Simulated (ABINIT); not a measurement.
# The band structure of CsHgF₃

CsHgF₃, cubic, space group Pm3̄m (No. 221), a = 4.570 Å. The plot shows bands calculated in ABINIT with the LDA functional (a plane-wave cutoff of 980 eV). Dots are the computed points. Zero is the top of the valence band.

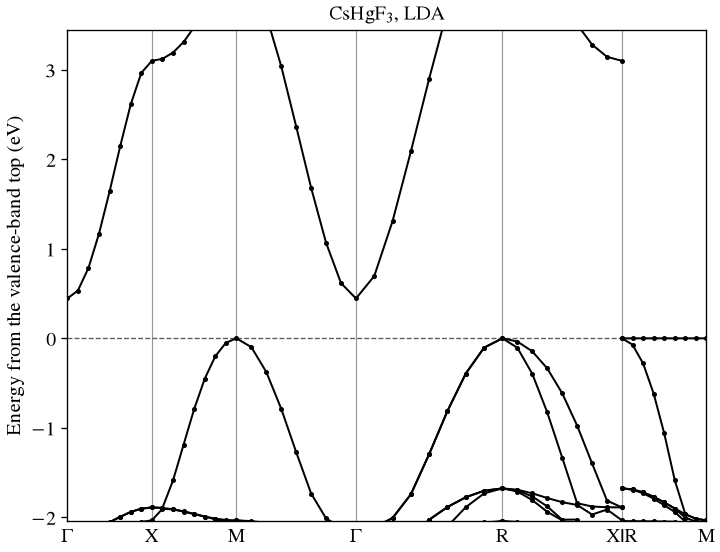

**Where on the path does the valence band peak?** At M and R.

**Where is the bottom of the conduction band?** At Γ.

**Is the gap on this path direct, and how large is it?** Indirect, 0.44 eV; the smallest vertical gap is 2.58 eV.

Spin–orbit coupling is left out; with Hg in the crystal it would split and shift some of these bands, gaps included.

Wall times in the study that this comes from, which may hold more runs than are used here (ABINIT, LDA, CsHgF3, 5 atoms, cutoff 36 Ha), all on 4 MPI ranks of Intel Xeon Platinum 8375C at 2.90GHz (Ice Lake), shared host:

| run | k-mesh | wall time |
| --- | --- | --- |
| SCF | 4×4×4 | 50 s |
| bands | – | 1.7 min |

Each time is that of one step. Some steps read the files of earlier runs, which need not all be listed here.
